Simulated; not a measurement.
## Bands by layer and vacuum level of monolayer T-PtSe2

How far below the vacuum do the levels of monolayer T-PtSe2 lie, and where along the normal do they sit?

From the literature, measured:
- Core-level shift, Se 3d shift between 1H and 1T PtSe2 (magnitude; sign not stated in text): 0.4 eV (in-situ synchrotron XPS; 1T monolayer on Pt(111) annealed at 400 C to the 1H/1T pattern; Mixed 1H/1T film with Se loss on Pt(111); new peaks assigned to 1H by analogy with MoTe2; sign of shift not stated.). “Intrinsically patterned two-dimensional materials for selective adsorption of molecules and nanoclusters”, 2020, arxiv:2004.02433.
- Band energy, conduction band minimum above the Fermi level, 1 ML: 0.24 eV (scanning tunnelling spectroscopy; MBE-grown monolayer islands on bilayer graphene; relative to Fermi level, set by substrate work function and charge transfer from graphene; average over islands). “Atomic-layer controlled THz Spintronic emission from Epitaxially grown Two dimensional PtSe2/ferromagnet heterostructures”, 2023, arxiv:2305.06895.
- Band energy, valence band maximum of the first layer, energy below the Fermi level: 1.47 eV (scanning tunnelling spectroscopy; MBE-grown first layer on HOPG; 77 K; Relative to the Fermi level, which depends on substrate and doping; not an intrinsic band energy). “Precise Layer-Dependent Electronic Structure of MBE-Grown PtSe2”, 2021, arxiv:2105.03334.

Method: DFT, PBE, plane-wave PAW, default files, scalar-relativistic, in the first sound run; inputs show where later runs differ.

The database entry behind the starting cell has ideal inner coordinates that were not refined, so it need not match the best structure at ambient conditions.

### 1. Starting point

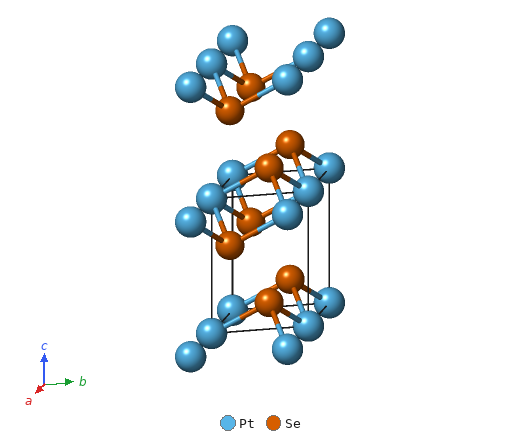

The starting structure, seen slightly off an axis (platinum blue, selenium orange). 2×1×2 cells are drawn. Bonds to atoms that aren't drawn are left out. Some periodic images of atoms are drawn too.

### 2. The crystal that the slab is cut from

The crystal itself, as given and without relaxation, is the reference for what the surface changes.

Input file input.yaml:

```yaml
crystal:
  lattice:
    - [3.724, 0.0, 0.0]
    - [-1.862, 3.2250786037, 0.0]
    - [0.0, 0.0, 5.062]
  atoms:
    - { symbol: Pt, position: [0.0, 0.0, 0.0] }
    - { symbol: Se, position: [0.6666666667, 0.3333333333, 0.75] }
    - { symbol: Se, position: [0.3333333333, 0.6666666667, 0.25] }
kpoints:
  mp_grid: { grid: [12, 12, 6] }
scf:
  occupations: { method: fermi_dirac, width: 0.02 }
  n_extra_bands: 12
hamiltonian:
  xc: pbe
  pseudopotentials: { kind: paw }
output:
  forces: true
  stress: true
  efg: { contact_densities: true }
  dos:
    projected: true
    de: 0.05
    e_range: [-30, 12]
    nscf_kmesh: { grid: [12, 12, 8] }
```

Launch:

```console
dft run input.yaml --threads 2 --pin off --max-ram 4096MiB --backend cpu --events-out ev --progress --plain --runs-dir out
```

Numbers of over 12 decimals in the logs are rounded to 6 here.

The program printed:

```text
scf.n_extra_bands = 12 over 25 filled bands (N_el = 50.0): the run solves 37 bands
Pt: output.efg is read without spin–orbit coupling, which moves field gradients at and beside such atoms by some per cent and up to a factor of two; PAW files take it under magnetization.noncollinear and magnetization.spin_orbit
Engine: dft, aarch64-unknown-linux-gnu
Pseudopotentials: kind: paw
Pseudopotential: Pt, paw, valence charge 18, recommended cutoff 420 eV (normal), Pt.paw
Pseudopotential: Se, paw, valence charge 16, recommended cutoff 420 eV (normal), Se.paw
Functional definition: PBE
  parameter kappa = 0.804
  parameter beta = 0.066725
  exchange = pbe_x(kappa = kappa, mu = beta*pi^2/3)
  correlation = pbe_c(beta = beta)
Crystal: 3 atoms, lattice volume = 60.796 Å³
Basis set: ecut = 420 eV, 1205 PW (Γ), exchange–correlation on 50×50×72 points (8 copies of the dense FFT grid, shifted against one another)
Bands: 37, of which v1, the nominal top of the filled ones, is band 25 counted from 1 (24 counted from 0)
Symmetry: 12 space group operations
Space group: P-3m1 (ITA 164), of the structure as read, at distance tolerance 3.9e-5 Å
k-points: 100 of 864
Non-local potential: Pt, projectors of the file, l = 0: 3, l = 1: 2, l = 2: 2, l = 3: 1
Non-local potential: Se, projectors of the file, l = 0: 2, l = 1: 2, l = 2: 3, l = 3: 1
PAW form: soft (Blöchl's): semilocal exchange-correlation on the pseudo side does not see the compensation charge
PAW one-centre angular grid: Pt, 590 points (default); XC on 64 Gauss nodes
PAW one-centre angular grid: Se, 590 points (default); XC on 64 Gauss nodes
Initial density: superposition of atomic densities (neutral atoms: chi_scale 0, normalization atom), corrected by the library's trained network
Initial wavefunctions: pseudopotential atomic-orbital guess
Functional: x = pbe(κ = 0.804, μ = 0.219515), c = pbe(β = 0.066725)
SCF iter   1: F=—  HF=-23462.252473 eV  |F-HF|=—  |Δ(HF+E_count)|=         —  Δρ=3.04e-3  dr2=4.40e-3  ethr=1.77e-3  ⟨swp⟩=6.0  Hψ=15762  notcnv=0  defer=26
preconditioner: auto → LDOS  [insulator: Δε(μ)=0.052 eV  Ē_g=14.436 eV  σ=0.020 eV  W_gap=0.52  n_scr=22 (ndim 8)  ℏωp=22.3 eV  f_vac=0.035  D(μ)=0.86/eV (n_scr^D=2)  ε∞_Penn≈3.4  β→1.0]
SCF iter   2: F=—  HF=-23462.253640 eV  |F-HF|=—  |Δ(HF+E_count)|=   1.17e-3  Δρ=1.08e-3  dr2=8.95e-4  ethr=8.80e-6  ⟨swp⟩=2.0  Hψ=6284  notcnv=0  defer=512
SCF iter   3: F=—  HF=-23462.253464 eV  |F-HF|=—  |Δ(HF+E_count)|=   1.76e-4  Δρ=2.17e-4  dr2=3.33e-5  ethr=1.79e-6  ⟨swp⟩=2.0  Hψ=4740  notcnv=0  defer=512
SCF iter   4: F=—  HF=-23462.253440 eV  |F-HF|=—  |Δ(HF+E_count)|=   2.43e-5  Δρ=4.85e-5  dr2=2.11e-6  ethr=6.66e-8  ⟨swp⟩=2.0  Hψ=5589  notcnv=0  defer=512
SCF iter   5: F=—  HF=-23462.253440 eV  |F-HF|=—  |Δ(HF+E_count)|=   2.57e-7  Δρ=1.23e-5  dr2=1.28e-7  ethr=4.21e-9  ⟨swp⟩=2.0  Hψ=4158  notcnv=0  defer=512
SCF iter   6: F=-23462.253440 eV  HF=-23462.253440 eV  |F-HF|=6.21e-9  |Δ(HF+E_count)|=   5.15e-8  Δρ=3.05e-6  dr2=3.98e-9  ethr=2.00e-10  ⟨swp⟩=8.3  Hψ=17277  notcnv=0
SCF 1 converged in 6 iterations: F = -23462.253440 eV  dr2 = 3.98e-9
  greatest PAW one-centre occupation: 1.000 electrons in one spin orbital (limit 2), on the Pt atom at site 0 (counted from 0), in its partial waves of l = 0
NSCF: frozen V_eff on 131 k-points
SCF converged after 6 iterations
Free energy (F): -23462.253440 eV
Harris-Foulkes:  -23462.253440 eV  (|F-HF|=6.21e-9)
Internal energy: -23462.252281 eV  (E = F + TS)
E sigma→0 (E₀):  -23462.252861 eV
Entropy (-TS):   -0.001159 eV (-0.386 meV/atom)
Fermi energy:    13.390565 eV
--- Per-component energies (eV) ---
  E_band       = -958.373265
  E_kinetic    = 876.382405
  E_local      = -6791.688279  (includes V_loc(G=0)·N_el)
  E_nonlocal   = -990.520835
  E_hartree    = 3150.828212
  E_xc         = -471.394652
  E_vxc        = -500.876290  (∫ρ·V_xc dr)
  E_paw        = -13277.922784  (= ΣΔE_a)
  E_vpaw       = 146.677459  (= ΣTr[D̂ρ^β])
  E_aug_tail   = -0.000985  (compensation charges beyond the density's cutoff)
  E_ewald      = -5957.935364
  E_smearing   = -0.001159  (= −TS)
  E_closure    = -0.000000  (closes the sum)
  Σ components = -23462.253440   (vs F -23462.253440, Δ=0.00e0)
--- Forces (eV/Å), atoms counted from 1 ---
  atom   1  Pt    -0.00000000    -0.00000000     0.00000000
  atom   2  Se     0.00000000    -0.00000000    -0.56056714
  atom   3  Se    -0.00000000     0.00000000     0.56056714
  max |Σ_I F_I| component: 2.31e-18 eV/Å
--- Stress (GPa, compression-positive) ---
        7.966565      -0.000000       0.000000
       -0.000000       7.966565       0.000000
       -0.000000       0.000000       6.020089
  P = ⅓ Tr σ = 7.3177 GPa (73.177 kbar)
--- PAW observables at the nuclei: V_zz in 10²¹ V/m², potentials from the cell's mean, atoms counted from 1 ---
  atom   1  Pt V_zz =    +8.765978   η = 0.0000   by run symmetry: allowed
            electrostatic potential = -16114.460543 V   contact ρ = 12084560.211998 e/Å³
  atom   2  Se V_zz =    -5.462703   η = 0.0000   by run symmetry: allowed
            electrostatic potential = -4714.955023 V   contact ρ = 262893.094166 e/Å³
  atom   3  Se V_zz =    -5.462703   η = 0.0000   by run symmetry: allowed
            electrostatic potential = -4714.955023 V   contact ρ = 262893.094166 e/Å³
--- Band table (eV; the first three rows and the last of 100) ---
  k-point 0: bands = [... 21 lower, 10.7233, 12.2406, 12.2406, 13.7185, 14.7786, 14.7786, 16.9276, 17.5310, ... 8 higher]
  k-point 1: bands = [... 21 lower, 10.7010, 12.1183, 12.1183, 13.0894, 14.9882, 14.9882, 17.1427, 18.1585, ... 8 higher]
  k-point 2: bands = [... 21 lower, 10.5741, 11.9036, 11.9036, 12.0408, 15.4065, 15.4065, 17.7187, 19.1819, ... 8 higher]
  k-point 99: bands = [... 21 lower, 9.1252, 9.6243, 10.7905, 10.7905, 15.3232, 15.3232, 19.8660, 20.6121, ... 8 higher]
```

Elapsed: 12 s, on 2 threads of Arm Neoverse V1, shared host; peak memory 0.51 GiB.

This step gave:

```
free energy                                    : -23462.2534 eV
energy at zero smearing                        : -23462.2529 eV
smearing term TS                               : 0.001159 eV
Fermi energy                                   : 13.39 eV
symmetry operations                            : 12
pressure                                       : 7.318 GPa
zero of energy                                 : Fermi level
share of occupied states in no projected shell : 0.0091 of the occupied states in the window
DOS at the Fermi level                         : 0.2403 states/eV/cell
```

The DOS has structure finer than the step of the table below, so its rows give means over 2.5 eV, whole bins alone (the curve runs from -17.2 to 12.0 eV). Peaks (eV: height): total -13.72: 5.26, -6.22: 5.09, -4.62: 4.95, -3.52: 7.72; Se 4p -6.22: 2.18, -5.72: 2.00, -1.93: 2.15, 1.48: 2.26; Pt 5d -6.22: 2.77, -4.62: 2.95, -3.52: 6.16, 1.48: 0.856; Pt 6s -6.92: 0.356, -5.72: 0.207, -3.42: 0.304, 4.58: 0.751; Se 4s -13.72: 4.59.

* holds the states left over by the projection beside any projected weight of its own. The DOS by E, zero at the Fermi level; means over each step; values in states/eV/cell:

| E (eV) | total | Se 4p | Pt 5d | Pt 6s | Se 4s | Pt 6p* |
| --- | --- | --- | --- | --- | --- | --- |
| -15.0 | 0.988 | 0.0357 | 0.0507 | 0.101 | 0.797 | 0.00197 |
| -12.5 | 0.612 | 0.0116 | 0.0520 | 0.00367 | 0.542 | 0.00116 |
| -10.0 | 0 | 0 | 0 | 0 | 0 | 0 |
| -7.5 | 1.24 | 0.646 | 0.476 | 0.0851 | 0.0242 | 0.00923 |
| -5.0 | 2.79 | 1.06 | 1.55 | 0.0630 | 0.0849 | 0.0275 |
| -2.5 | 2.86 | 1.40 | 1.31 | 0.0566 | 0.0513 | 0.0481 |
| 0.0 | 1.13 | 0.736 | 0.305 | 0.00789 | 0.0386 | 0.0370 |
| 2.5 | 0.785 | 0.540 | 0.204 | 0.00448 | 0.0108 | 0.0255 |
| 5.0 | 1.29 | 0.227 | 0.0177 | 0.329 | 0.0328 | 0.681 |
| 7.5 | 1.78 | 0.0478 | 0.00874 | 0.0635 | 0.00765 | 1.65 |
| 10.0 | 2.03 | 0.0386 | 0.00801 | 0.0514 | 0.00364 | 1.92 |

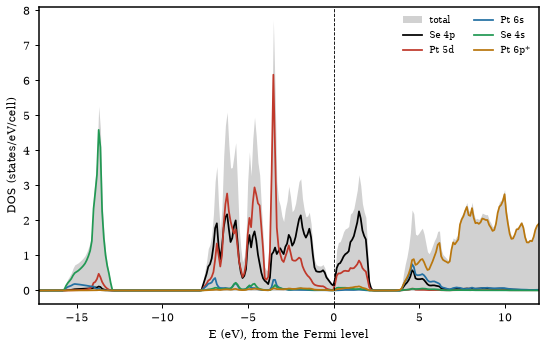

DOS against E.

Maxima picked by a test of local sharpness, so broad peaks and shoulders can be missing; peaks within 0.45 eV of a curve's cut are left out. Valence peaks, by row:

```
photon energy (eV)  binding energy (eV)  height (% of the maximum within 13 eV)  main shell  its share (%)
               100                 13.8                                   27.71       Se 4s          80.34
               100                  6.1                                   74.82       Pt 5d          84.14
               100                 4.55                                   88.88       Pt 5d          89.06
               100                  3.5                                     100       Pt 5d          91.48
               150                 13.8                                   72.85       Se 4s          92.44
               150                  6.1                                    91.3       Pt 5d             51
               150                 4.65                                   95.51       Pt 5d          60.39
               150                 3.45                                     100       Pt 5d           67.1
               150                  2.1                                   76.85       Se 4p          59.79
              1487                 13.8                                    29.7       Se 4s          81.33
              1487                  6.1                                   78.53       Pt 5d          75.72
              1487                  4.6                                   90.15       Pt 5d          82.59
              1487                  3.5                                     100       Pt 5d          86.41
              5950                 13.8                                    45.3       Se 4s          87.08
              5950                  6.1                                   76.56       Pt 5d          78.97
              5950                  4.6                                   89.43       Pt 5d          84.66
              5950                  3.5                                     100       Pt 5d          87.85
```

The spectra weight each projected shell by its atomic cross section (Dirac–Hartree–Slater) and angular factor, for linear light with the analyser at 54.7° from the polarisation. Broadening, on top of any smearing of the DOS itself: a Gaussian of 0.35 eV and a Lorentzian of 0.2 eV plus 0.08 times the binding energy (full widths), Fermi edge at 77 K. Curves are cut 10 eV under the photon energy, above any shell that the free atom's threshold puts out of reach, or at the lower edge of the window: 17.2 eV at 100 eV, 17.2 eV at 150 eV, 17.2 eV at 1486.7 eV and 17.2 eV at 5950 eV. Dipole terms alone, which is rough above 3 keV; no background, satellites or final-state effects.

Share of each shell in the spectrum's area (%), by photon energy:

| shell | 100 eV | 150 eV | 1486.7 eV | 5950 eV |
| --- | --- | --- | --- | --- |
| Pt 6s | 0.4 | 0.9 | 0.7 | 1.7 |
| Pt 5d | 73.6 | 37.4 | 65.6 | 63.3 |
| Se 4s | 13.4 | 27.9 | 13.7 | 21.2 |
| Se 4p | 12.6 | 33.8 | 20.0 | 13.7 |

Cross sections used, in Mb an electron:

```csv
shell,100 eV,150 eV,1486.7 eV,5950 eV
Pt 6s,0.0087,0.0059,2.6e-4,2.4e-5
Pt 5d,0.15,0.023,0.0022,8.3e-5
Se 4s,0.065,0.040,0.0011,6.6e-5
Se 4p,0.027,0.021,6.9e-4,1.9e-5
```

The DOS rests on a finite mesh, so a small value at the Fermi level is uncertain. At the Fermi level the DOS is 0.24 states/eV a cell, and on the broadened curves Se 4p holds 71 % of the total there.

[end of part 1 of 4]

[Logs are printed without paths, hosts, clocks, repeated set-up lines and the standing remarks that a program may print on its own settings, such as how far it seeks lower states.]

[Hosts, paths, dates, database ids (printed as entryN), source tags and the programs' standing remarks are cut or masked in the printed files.]

[Maps of the electrostatic potential energy from the program leave out the sawtooth potential of an applied field or a dipole correction, so their vacuum need not be flat; work functions include it.]
